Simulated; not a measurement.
# Bands of CrSe₂ along high-symmetry lines by spin

A single layer of CrSe₂ with a hexagonal cell, 2.9 Å from its lowest to its highest nuclei, with a = 3.528 Å in the plane. Calculated with the LDA functional (a plane-wave cutoff of 420 eV and 18 × 18 × 1 k-points). The cell of 3 atoms carries a moment of 2.11 μB. Zero is the Fermi level, the same for both spins.

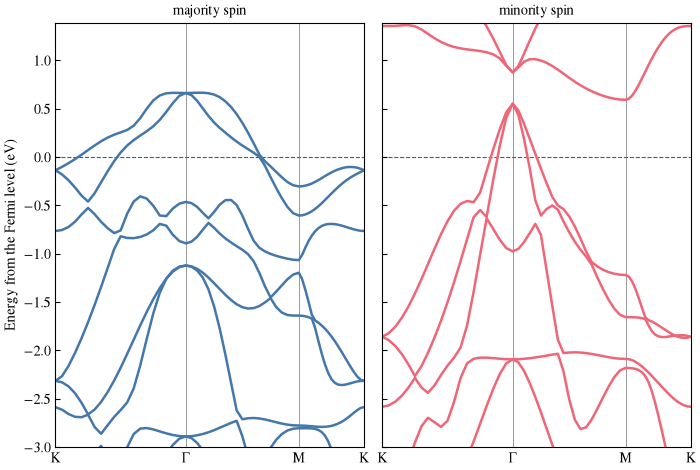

Two majority bands cross the Fermi level. Two minority bands cross the Fermi level. The bands are those of this one magnetic state; whether another order of the moments lies lower isn't tested here. Spin–orbit coupling isn't included.

The run (SCF, bands and DOS, LDA, spin-polarised, CrSe2, 3 atoms, k-mesh 18×18×1, cutoff 420 eV) took 18 s on 4 threads of Arm Neoverse V1, shared host.
